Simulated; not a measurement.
# Al interstitial in AlAs: how the atoms around it move

An Al interstitial in AlAs, a crystal with space group F4̄3m: charge state +3, in a supercell of 55 atoms whose total spin moment was set to 2 μB. The atoms were relaxed with r²SCAN.

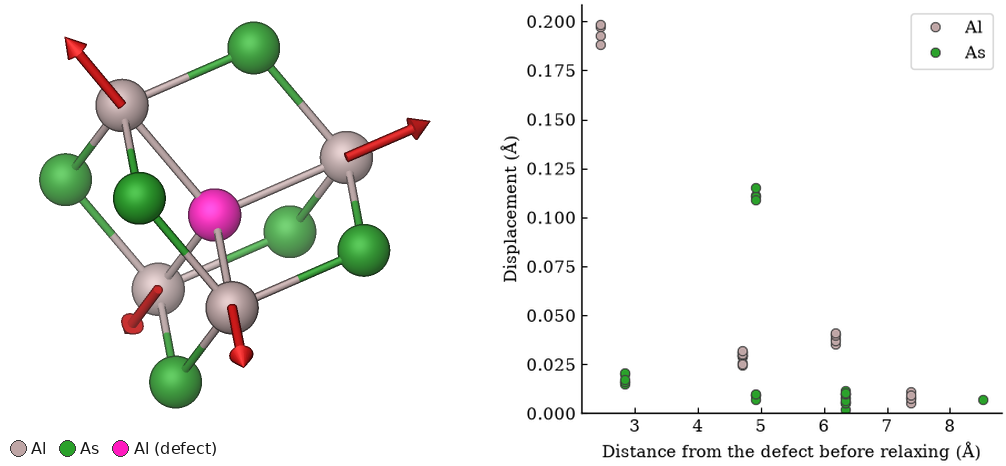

Left: the surroundings of the defect before relaxing, with arrows 8 times as long as the displacements. Right: how far each other atom moves.

The nearest neighbours of the Al atom are four Al. Their distance from it grows from 2.46 to 2.65 Å on average. The largest displacement of another atom is 0.20 Å; beyond 6.0 Å, half the shortest distance between a defect and its periodic image, no atom moves by more than 0.05 Å.

Measured cost: 24 min on 4 threads of Arm Neoverse V2, shared host (relaxation of atoms, r2SCAN, spin-polarised, Al28As27, 55 atoms, charge +3, k-mesh 2×2×2, cutoff 500 eV).
